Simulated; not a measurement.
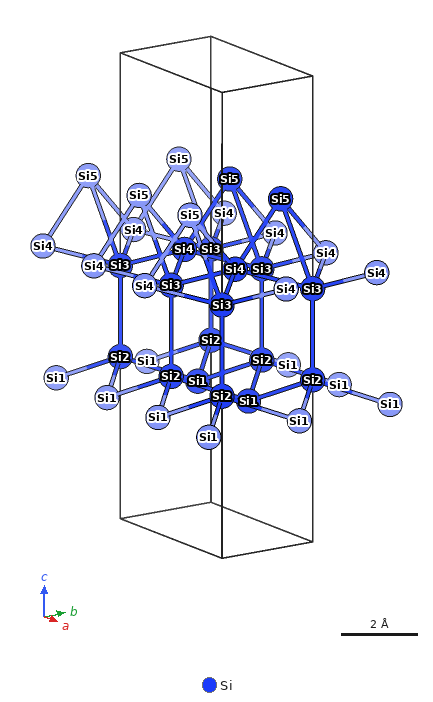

The structure as given in the input (ball-and-stick view of the 2 × 1 repeat of the cell, with the vacuum cut short, seen slightly off an axis; neighbours outside the cell are drawn fainter; atoms are numbered from 1 in the order of the input). An atom can appear more than once, as a periodic image. Near neighbours in the periodic cell (some may lie outside the picture): Si has 3 Si at 2.34 to 2.57 Å; Si has 4 Si at 2.34 to 2.46 Å; Si has 5 Si at 2.30 to 2.57 Å.

# Si: single-point calculation (part 1 of 2)

The run: single-point calculation of Si (slab, 5 atoms in the cell). Method and program: DFT, LDA, plane waves, PAW, PAW set soft_1, spin-polarised.

The structure derives from an entry of the Crystallography Open Database. Some settings of this run were made unusual or wrong on purpose. Figures and captions count atoms from 1; the log counts them from 0 in places.

## Input file
```yaml
crystal:
  lattice:
    - [3.8195065206, 0.0, 0.0]
    - [-1.9097532603, 3.3077896768, 0.0]
    - [0.0, 0.0, 19.3772904594]
  atoms:
    - { symbol: Si, position: [0.3333333333, 0.6666666667, 0.2064272096] }
    - { symbol: Si, position: [0.0, 0.0, 0.2466626339] }
    - { symbol: Si, position: [0.0, 0.0, 0.3734220759] }
    - { symbol: Si, position: [0.6666666667, 0.3333333334, 0.4065217723] }
    - { symbol: Si, position: [0.6666666667, 0.8333333334, 0.4930154205], spin: 2.0 }
basis:
  ecutwfc: 420
kpoints:
  mp_grid: { grid: [9, 9, 1] }
hamiltonian:
  xc: lda
  pseudopotentials: { kind: paw, paw: { folder: soft_1 } }
scf:
  occupations: { method: fermi_dirac, width: 2.0 }
  max_iter: 80
output:
  forces: true
  eigenvalues: true
magnetization:
  spin_polarized: true
efield:
  axis: 3
  dipole_correction: true
  ramp_width: 0.04
```

Hardware: 1 thread of Arm Neoverse V1, 24 GiB of memory available, shared host.

Command:
```bash
dft run input.yaml --threads 1 --pin off --max-ram 3072MiB --backend cpu --events-out ev --progress --plain --runs-dir out
```

## Output
```
Warning: [file] the record states the generating functional pbe (its physics header spells it `PBE`), which answers neither for hamiltonian.xc's functional nor for the lda family's — results may be inconsistent (PPs are generated against a specific XC)
band count auto-derived: 92 (N_el = 20.0; filled up to band 10; 16 by the electrons, moments and atoms)
Engine: dft, aarch64-unknown-linux-gnu
Pseudopotentials: kind: paw
Pseudopotential: Si, paw, valence charge 4, recommended cutoff 420 eV (normal), [file]
Functional definition: SPW92
  exchange = slater_x
  correlation = pw_c
Crystal: 5 atoms, lattice volume = 244.815 Å³
Basis set: ecut = 420 eV, 4793 PW (Γ)
Bands: 92, of which v1, the nominal top of the filled ones, is band 10 counted from 1 (9 counted from 0)
Symmetry: 2 space group operations
k-points: 25 of 81 (time reversal used)
Non-local potential: Si, projectors of the file, l = 0: 2, l = 1: 2, l = 2: 1
PAW form: soft (Blöchl's): semilocal exchange-correlation on the pseudo side does not see the compensation charge
PAW frozen core: Si, regenerated for the run's functional, and the local potential with it (the file was generated under x = pbe(κ = 0.804, μ = 0.2195149727645171), c = pbe(β = 0.06672455060314922))
PAW one-centre angular grid: Si, 110 points (default); XC on 64 Gauss nodes
Initial density: superposition of atomic densities (neutral atoms: chi_scale 0, normalization atom)
Starting moments: Σ|m| = 2 μB on 1 of 5 sites
Initial wavefunctions: pseudopotential atomic-orbital guess
Functional: x = slater, c = lda
SCF iter   1: F=—  HF=-3055.726701 eV  |F-HF|=—  |Δ(HF+E_count)|=         —  Δρ=1.57e-2 (↑1.57e-2 ↓1.27e-2)  dr2=2.17e0  dr2_m=2.41e-1  M=0.474 μB ∫|m|=0.476 μB  β_m=0.30  ethr=3.10e-3  p=-0.000 e·Å  D=-5.08e-8 V/Å  ΔV_dip=0.00 eV  dr2_dipole=9.18e-2  V_vac-E_F(+/−)=6.75/6.75 eV  ⟨swp⟩=10.2  Hψ=30510  notcnv=0
efield: sawtooth ramp at fractional position 0.8297 (placed from the atoms, in the widest stretch of the axis that holds none; the zero of the levels goes with the place), width 0.0400; the density the first Hamiltonian is built on has a dipole p = -0.000 e·Å; the dipole correction subtracts the counter field D = -5.08e-8 V/Å, which shifts the + side's vacuum level by +0.00 eV against the − side's; the planar-averaged density in the ramp window peaks in size at 9.6e-8 e/Å³
preconditioner: auto → LDOS  [metal: Δε(μ)=0.012 eV  Ē_g=21.481 eV  σ=2.000 eV  W_gap=0.00  n_scr=10 (ndim 8)  ℏωp=10.6 eV  f_vac=0.480  D(μ)=2.41/eV (n_scr^D=8)]
spin=Collinear: LDOS preconditioning applied to the charge; magnetization (m = ρ↑ − ρ↓) channel mixes plain (no charge-response kernel on spin).
SCF iter   2: F=—  HF=-3055.727249 eV  |F-HF|=—  |Δ(HF+E_count)|=   5.48e-4  Δρ=1.15e-2 (↑1.15e-2 ↓9.21e-3)  dr2=9.13e-1  dr2_m=1.42e-1  M=0.368 μB ∫|m|=0.368 μB  β_m=0.30  ethr=3.10e-3  p=0.001 e·Å  D=6.04e-4 V/Å  ΔV_dip=-0.01 eV  dr2_dipole=3.21e-2  V_vac-E_F(+/−)=6.96/6.98 eV  ⟨swp⟩=1.0  Hψ=5300  notcnv=0  κ⁻¹=1.0e0(r=1)
SCF iter   3: F=—  HF=-3055.674357 eV  |F-HF|=—  |Δ(HF+E_count)|=   5.29e-2  Δρ=6.66e-3 (↑6.66e-3 ↓5.92e-3)  dr2=5.54e-2  dr2_m=8.32e-2  M=0.289 μB ∫|m|=0.290 μB  β_m=0.30  ethr=3.10e-3  p=0.000 e·Å  D=2.71e-4 V/Å  ΔV_dip=-0.01 eV  dr2_dipole=1.04e-4  V_vac-E_F(+/−)=7.61/7.62 eV  ⟨swp⟩=1.0  Hψ=4600  notcnv=0  κ⁻¹=1.4e-2(r=2)
SCF iter   4: F=—  HF=-3055.737945 eV  |F-HF|=—  |Δ(HF+E_count)|=   6.36e-2  Δρ=4.78e-3 (↑4.78e-3 ↓4.66e-3)  dr2=7.78e-3  dr2_m=4.95e-2  M=0.224 μB ∫|m|=0.224 μB  β_m=0.30  ethr=2.77e-4  p=-0.001 e·Å  D=-7.55e-4 V/Å  ΔV_dip=0.01 eV  dr2_dipole=3.58e-4  V_vac-E_F(+/−)=7.95/7.94 eV  ⟨swp⟩=1.0  Hψ=5244  notcnv=0  κ⁻¹=3.1e-3(r=3)
SCF iter   5: F=—  HF=-3055.782203 eV  |F-HF|=—  |Δ(HF+E_count)|=   4.43e-2  Δρ=3.65e-3 (↑3.65e-3 ↓3.65e-3)  dr2=3.44e-3  dr2_m=2.97e-2  M=0.173 μB ∫|m|=0.173 μB  β_m=0.30  ethr=3.89e-5  p=-0.002 e·Å  D=-1.11e-3 V/Å  ΔV_dip=0.02 eV  dr2_dipole=4.45e-4  V_vac-E_F(+/−)=8.06/8.04 eV  ⟨swp⟩=1.0  Hψ=4628  notcnv=0  κ⁻¹=1.1e-4(r=4)
SCF iter   6: F=—  HF=-3055.808710 eV  |F-HF|=—  |Δ(HF+E_count)|=   2.65e-2  Δρ=2.83e-3 (↑2.83e-3 ↓2.80e-3)  dr2=2.85e-4  dr2_m=1.78e-2  M=0.134 μB ∫|m|=0.134 μB  β_m=0.30  ethr=1.72e-5  p=-0.002 e·Å  D=-1.66e-3 V/Å  ΔV_dip=0.03 eV  dr2_dipole=4.03e-6  V_vac-E_F(+/−)=8.18/8.16 eV  ⟨swp⟩=1.0  Hψ=4600  notcnv=0  κ⁻¹=2.1e-5(r=5)
SCF iter   7: F=—  HF=-3055.824762 eV  |F-HF|=—  |Δ(HF+E_count)|=   1.61e-2  Δρ=2.19e-3 (↑2.17e-3 ↓2.19e-3)  dr2=5.63e-5  dr2_m=1.07e-2  M=0.104 μB ∫|m|=0.104 μB  β_m=0.40  ethr=1.43e-6  p=-0.002 e·Å  D=-1.82e-3 V/Å  ΔV_dip=0.04 eV  dr2_dipole=1.44e-5  V_vac-E_F(+/−)=8.23/8.20 eV  ⟨swp⟩=2.4  Hψ=7531  notcnv=0
Mixer restart at iter 7: flushing history
spin-set hold released at iteration 7 (site moments contracting): the magnetisation degrees of freedom join the quasi-Newton model from the next iteration; the mixer history was flushed
SCF iter   8: F=—  HF=-3055.837146 eV  |F-HF|=—  |Δ(HF+E_count)|=   1.24e-2  Δρ=1.54e-3 (↑1.51e-3 ↓1.54e-3)  dr2=5.84e-5  dr2_m=5.24e-3  M=0.073 μB ∫|m|=0.073 μB  β_m=0.65  ethr=2.82e-7  p=-0.003 e·Å  D=-1.87e-3 V/Å  ΔV_dip=0.04 eV  dr2_dipole=2.15e-5  V_vac-E_F(+/−)=8.23/8.20 eV  ⟨swp⟩=2.0  Hψ=7584  notcnv=0
density mixer auto → msr1: a metal under ldos (density of states about μ 0.86 of a free-electron gas's, 10 screened modes)
SCF iter   9: F=—  HF=-3055.848926 eV  |F-HF|=—  |Δ(HF+E_count)|=   1.18e-2  Δρ=4.63e-5 (↑4.63e-5 ↓4.39e-5)  dr2=1.48e-6  dr2_m=4.50e-6  M=-0.002 μB ∫|m|=0.002 μB  β_m=0.81  ethr=2.82e-7  p=-0.003 e·Å  D=-2.07e-3 V/Å  ΔV_dip=0.04 eV  dr2_dipole=4.64e-7  V_vac-E_F(+/−)=8.25/8.21 eV  ⟨swp⟩=2.5  Hψ=8921  notcnv=0
SCF iter  10: F=—  HF=-3055.848930 eV  |F-HF|=—  |Δ(HF+E_count)|=   3.62e-6  Δρ=1.17e-5 (↑1.00e-5 ↓1.17e-5)  dr2=5.37e-7  dr2_m=2.44e-7  M=-0.000 μB ∫|m|=0.000 μB  β_m=0.88  ethr=7.41e-9  p=-0.003 e·Å  D=-2.04e-3 V/Å  ΔV_dip=0.04 eV  dr2_dipole=1.21e-7  V_vac-E_F(+/−)=8.25/8.21 eV  ⟨swp⟩=2.7  Hψ=7711  notcnv=0
SCF iter  11: F=—  HF=-3055.848930 eV  |F-HF|=—  |Δ(HF+E_count)|=   3.06e-7  Δρ=2.31e-6 (↑2.31e-6 ↓1.62e-6)  dr2=3.52e-8  dr2_m=6.77e-9  M=0.000 μB ∫|m|=0.000 μB  β_m=0.87  ethr=5.00e-10  p=-0.003 e·Å  D=-2.04e-3 V/Å  ΔV_dip=0.04 eV  dr2_dipole=9.38e-9  V_vac-E_F(+/−)=8.25/8.21 eV  ⟨swp⟩=11.0  Hψ=24332  notcnv=0
SCF iter  12: F=—  HF=-3055.848930 eV  |F-HF|=—  |Δ(HF+E_count)|=   7.00e-9  Δρ=8.17e-7 (↑5.53e-7 ↓8.17e-7)  dr2=7.62e-9  dr2_m=7.66e-10  M=0.000 μB ∫|m|=0.000 μB  β_m=0.84  ethr=1.76e-10  p=-0.003 e·Å  D=-2.04e-3 V/Å  ΔV_dip=0.04 eV  dr2_dipole=9.14e-10  V_vac-E_F(+/−)=8.25/8.21 eV  ⟨swp⟩=2.6  Hψ=5807  notcnv=0
SCF iter  13: F=—  HF=-3055.848930 eV  |F-HF|=—  |Δ(HF+E_count)|=  5.57e-10  Δρ=1.55e-7 (↑1.01e-7 ↓1.55e-7)  dr2=2.22e-10  dr2_m=2.05e-11  M=0.000 μB ∫|m|=0.000 μB  β_m=0.77  ethr=3.81e-11  p=-0.003 e·Å  D=-2.04e-3 V/Å  ΔV_dip=0.04 eV  dr2_dipole=4.23e-11  V_vac-E_F(+/−)=8.25/8.21 eV  ⟨swp⟩=2.0  Hψ=5477  notcnv=0
SCF iter  14: F=-3055.848930 eV  HF=-3055.848930 eV  |F-HF|=2.27e-12  |Δ(HF+E_count)|=  7.73e-12  Δρ=3.13e-8 (↑3.13e-8 ↓2.49e-8)  dr2=2.90e-12  dr2_m=1.50e-12  M=0.000 μB ∫|m|=0.000 μB  ethr=1.11e-12  p=-0.003 e·Å  D=-2.04e-3 V/Å  ΔV_dip=0.04 eV  dr2_dipole=2.67e-13  V_vac-E_F(+/−)=8.25/8.21 eV  ⟨swp⟩=1.2  Hψ=4808  notcnv=0
WARN: efield: at this solve's end the planar-averaged density reaches 7.18e-4 e/Å³ inside the ramp window [0.7781, 0.9213] (bound 1e-5 e/Å³); the window's nearer edge stands 5.52 Å from this solve's nearest atom along the axis. Its work functions, free energy, forces, stress, dipole, levels and responses can be off, and this figure does not tell by how much. The cell may have no vacuum along `efield.axis`. A short vacuum, a low `basis.ecutwfc` or `basis.ecutrho_ratio` and negative occupations (`scf.occupations.method`) can put density there. See the manual's quickstart, § The vacuum guard
SCF 1 converged in 14 iterations: F = -3055.848930 eV  dr2 = 2.90e-12
  greatest PAW one-centre occupation: 0.677 electrons in one spin orbital (limit 2), on the Si atom at site 4 (counted from 0), in its partial waves of l = 0
```

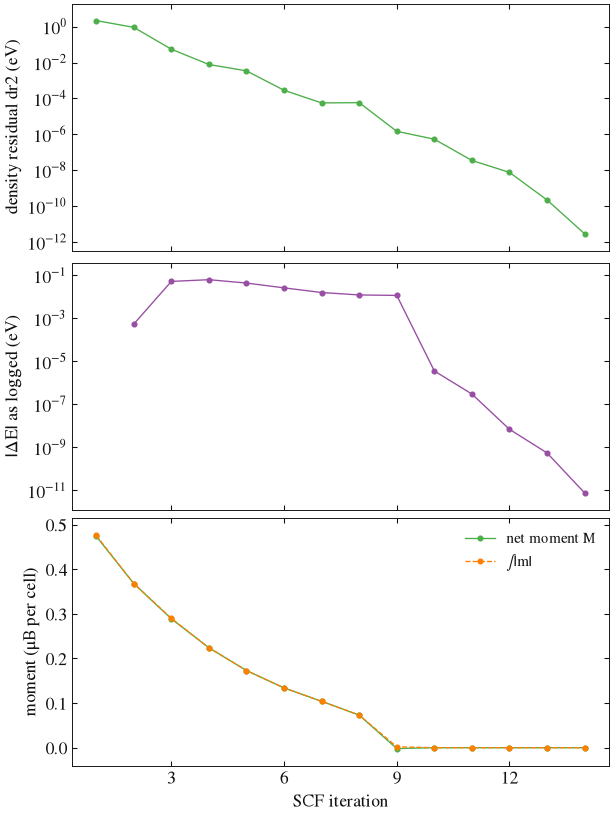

Convergence of the self-consistent field: density residual dr2, size of the energy change and magnetic moment against the SCF iteration. The residual falls almost steadily, with no more than small rises. The net moment goes from 0.5 to 0.0 μB per cell, and ∫|m| falls to zero.

Cost: the run behind this (5 atoms in its input) took 2.7 min (wall time) on one thread of Arm Neoverse V1. The machine was shared with other jobs. The program was a development build.
